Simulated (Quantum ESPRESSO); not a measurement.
# Magnetism of EuF₂ against volume

EuF₂, cubic, space group Fm3̄m (No. 225); a = 5.796 Å. Two magnetic states were followed over a range of volumes, calculated in Quantum ESPRESSO with the PBE functional (a plane-wave cutoff of 680 eV and 6 × 6 × 6 k-points); the cell was scaled and nothing relaxed.

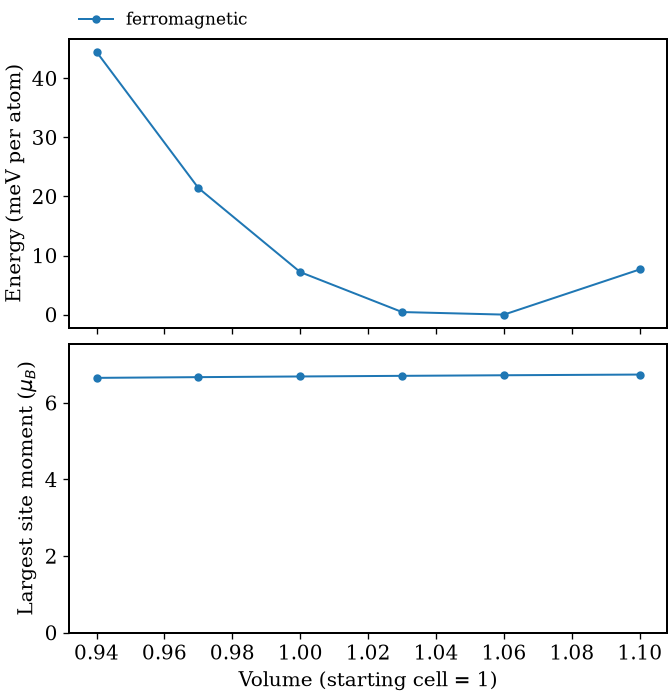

Of the states tried, the ferromagnetic one is lowest at every volume. Volume hardly changes the moment of the ferromagnetic state: it stays between 6.65 and 6.74 μB. A run without spin lies far above, by 2467 meV per atom in the starting cell, and isn't drawn. This is the order of the calculation; it isn't set against experiment here.

Measured cost of this study's runs, whether or not they are used above (Quantum ESPRESSO's pw.x, SCF, EuF2, 3 atoms, k-mesh 6×6×6, cutoff 680.3 eV), all on 2 MPI ranks of Arm Neoverse V1, shared host:

| level | runs | wall time |
| --- | --- | --- |
| PBE, spin-polarised | 6 | 62 to 74 s each |
| PBE | 6 | 32 to 66 s each |

[This study's Quantum ESPRESSO runs used version 7.5.]
